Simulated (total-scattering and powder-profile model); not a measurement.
# From a cluster to a crystal: scattering by Cu₃Si

Cu₃Si in the hexagonal space group P6₃/mmc; a = 5.135 Å and c = 4.075 Å (computed by DFT). The scattering of X-rays by spheres cut from this crystal, 1, 1.6 and 3.6 nm across, was summed over all pairs of atoms (Debye's formula). The particles keep the crystal's positions; real surfaces would relax.

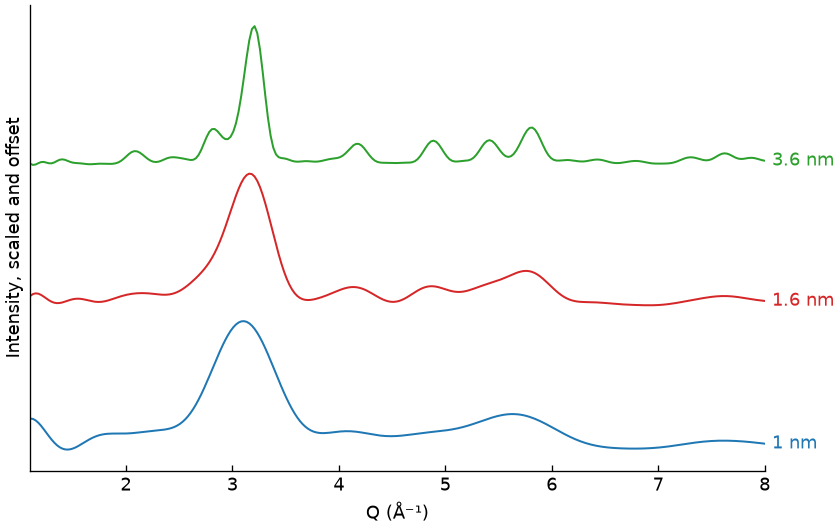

The strongest peak of the largest particle stands at 3.21 Å⁻¹. Its width at half height, counted from the valleys beside it, shrinks from 0.48 Å⁻¹ at 1.6 nm to 0.21 Å⁻¹ at 3.6 nm. A sphere of diameter D gives peaks about 7/D wide, 0.19 Å⁻¹ for 3.6 nm. The smallest particle has only 51 atoms, the largest 2095. With so few, the lines of the crystal become broad humps. Whether Cu₃Si takes this structure at room conditions isn't tested here.

Measured cost of a run of the study that this comes from (pymatgen, X-ray powder pattern, Cu3Si): 1.5 s on 1 thread of Arm Neoverse V1, shared host.
